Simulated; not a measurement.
# Match the bands to the compounds

CaS and BaS in one structure type (Fm3̄m), both computed with PBEsol. They differ in one element alone, Ca and Ba, which stand in one column of the periodic table. Each panel has its zero at its own valence-band top.

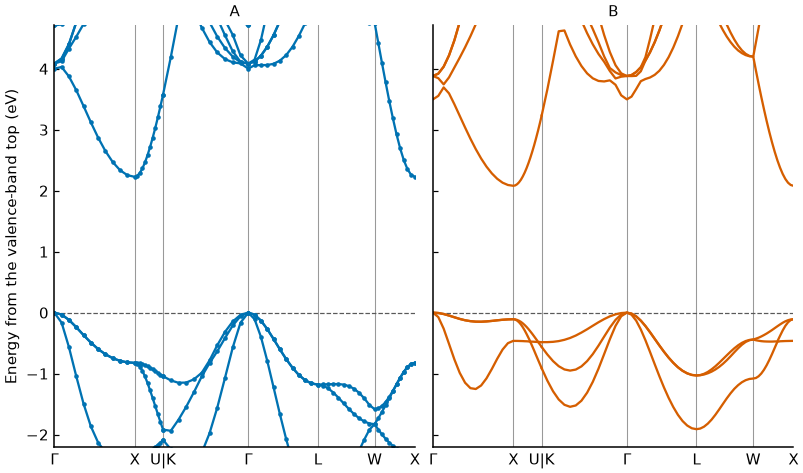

**Which panel shows which compound? The gap falls down the column in these runs.**

A is CaS and B is BaS.

| compound | a (Å) | gap on the path (eV) | kind | valence top | conduction bottom |
| --- | --- | --- | --- | --- | --- |
| CaS | 5.69 | 2.23 | indirect | Γ | X |
| BaS | 6.39 | 2.08 | indirect | Γ | X |

Both gaps are indirect on this path. Spin–orbit coupling is left out, which matters most for the heaviest of them.

Measured cost of the runs behind these results (SCF, bands and DOS, PBEsol, 2 atoms, k-mesh 8×8×8, cutoff 420 eV), on shared hosts:

| formula | dense mesh | hardware | wall time |
| --- | --- | --- | --- |
| CaS | 12×12×12 | 4 threads of Intel Xeon 6975P-C (Granite Rapids) | 1.3 s |
| BaS | 14×14×14 | 4 threads of Intel Xeon at 2.60GHz (Ice Lake) | 2.1 s |
